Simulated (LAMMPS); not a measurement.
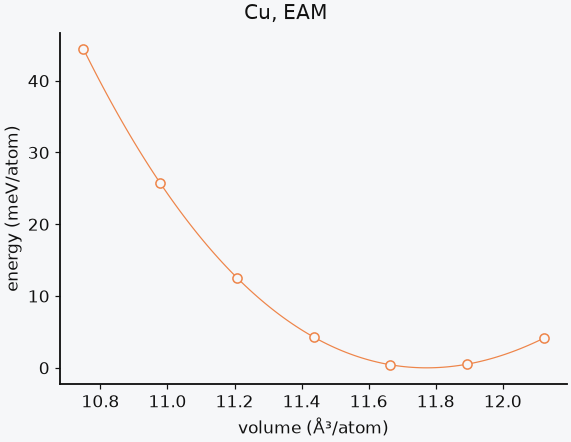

Computed with LAMMPS 22 Jul 2025 update 4: interatomic potential or force field; energies at scaled volumes of the given cell, shape and fractions fixed unless a setting frees them, counted from the fit's minimum, third-order Birch-Murnaghan fit.

method EAM; potentials Cu_mishin1.eam.alloy.

Cell as given: a = 2.534 Å, b = 2.534 Å, c = 4.113 Å, α = 90.00°, β = 90.00°, γ = 120.00°; 2 atoms.

Figure. Energy against volume for Cu, space group P6_3/mmc (No. 194).

A third-order Birch–Murnaghan fit gives V0 = 11.77 Å³/atom, B0 = 135 GPa and B′ = 4.6. The energy is 44.40 meV/atom at volume 10.75 Å³/atom and 4.14 meV/atom at 12.12 Å³/atom; the lowest computed point is at volume 11.66 Å³/atom (0.43 meV/atom), in a single well.

Caveats: shape and atomic fractions are frozen while scaling, which makes layered, chain and framework solids too stiff.

Run time: the LAMMPS run behind this took 0.15 s (wall time) on one thread of Intel Xeon Platinum 8259CL (Skylake/Cascade Lake). Command: `lmp -in in.lammps -log none -nocite`. The host was shared with other jobs.
